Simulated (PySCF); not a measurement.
# PN (phosphorus nitride): SVWN5/aug-cc-pVTZ

Aim: the vertical ionisation energy of PN (phosphorus nitride) at SVWN5/aug-cc-pVTZ, from 2 runs. Input form: a Python script.

The results are computed with PySCF 2.14.0.

4 further runs of the same task are left out: 4 set aside as unsound or not needed. Runs told in other sessions of the task aren't counted.

**What was measured.**

From NIST CCCBDB, for the gas: dipole moment 2.75 D.

The runs below are set against these values where they give the same quantity.

## (1) The structure to begin with

The species is PN (2 atoms), meant as a singlet with charge 0. SMILES: `N#P`. Geometry: the measured bond length.

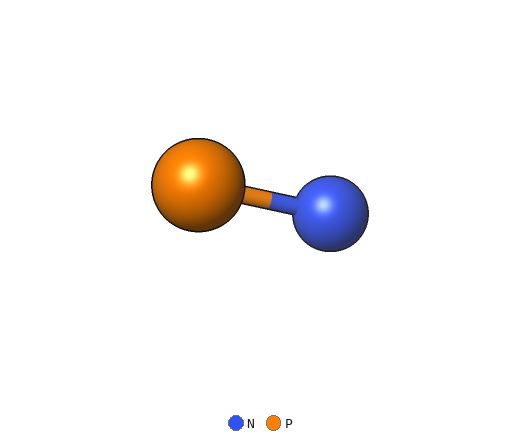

Viewed from a chosen angle; nitrogen blue, phosphorus orange.

## (2) A single-point energy at SVWN5/aug-cc-pVTZ

File input.py:

```python
# phosphorous nitride
from pyscf import gto, dft

mol = gto.M(
    atom=[
    ('N', (0.000000, 0.000000, 0.000000)),
    ('P', (0.000000, 0.000000, 1.490866)),
],
    max_memory=1860,
    verbose=3,
    basis='aug-cc-pvtz',
)

calc0 = dft.RKS(mol, xc='svwn')
calc0.conv_tol = 1e-10
calc0.grids.level = 5
calc0.kernel()
if not calc0.converged:
    calc0 = calc0.newton().run(calc0.mo_coeff, calc0.mo_occ)

e_tot = calc0.e_tot
print('E = %.10f Eh' % e_tot)
```

Launch:

```
$ OMP_NUM_THREADS=1 python input.py
```

Output:

```text
converged SCF energy = -394.408729914179
E = -394.4087299142 Eh
```

Wall time 4.2 s (1 thread of Arm Neoverse V2, shared host); peak memory 0.3 GiB.

## (3) The doublet cation, same level

File job.py:

```python
from pyscf import gto, dft

mol = gto.M(
    atom=[
    ('N', (0.000000, 0.000000, 0.000000)),
    ('P', (0.000000, 0.000000, 1.490866)),
],
    verbose=3,
    basis='aug-cc-pvtz',
    spin=1,
    charge=1,
    max_memory=1860,
)

calc0 = dft.UKS(mol)
calc0.xc = 'svwn'
calc0.grids.level = 5
calc0.conv_tol = 1e-10
calc0.kernel()
if not calc0.converged:
    calc0 = calc0.newton().run(calc0.mo_coeff, calc0.mo_occ)

etot = calc0.e_tot
print('E(%s) = %.9f' % ('SVWN5', etot))
```

Launch:

```
$ OMP_NUM_THREADS=1 python job.py
```

Output:

```text
converged SCF energy = -393.968005216017  <S^2> = 0.76558525  2S+1 = 2.015525
E(SVWN5) = -393.968005216
```

It took 8.1 s on 1 thread of Arm Neoverse V2, shared host; peak memory 0.3 GiB.

## (4) What came out

At SVWN5/aug-cc-pVTZ:

```
                                          quantity          value
                          singlet PN: total energy  -394.40873 Eh
                         singlet PN: dipole moment         2.76 D
                           singlet PN: HOMO energy       -7.87 eV
                           singlet PN: LUMO energy       -3.53 eV
                         singlet PN: HOMO–LUMO gap        4.34 eV
                      doublet cation: total energy  -393.96801 Eh
doublet cation: HOMO energy (highest over α and β)      -16.79 eV
 doublet cation: LUMO energy (lowest over α and β)      -16.16 eV
                              doublet cation: ⟨S²⟩          0.766
vertical ionisation energy (to the doublet cation)      11.993 eV
```

The vertical ionisation energy comes to 11.99 eV (277 kcal/mol). −ε(HOMO) before ionisation, 7.87 eV, is 4.12 eV below this ionisation energy. At SVWN5/aug-cc-pVTZ: Experiment gives 2.75 D for the dipole moment (NIST CCCBDB), so the computed value is 0.01 D (0.4 %) too high.
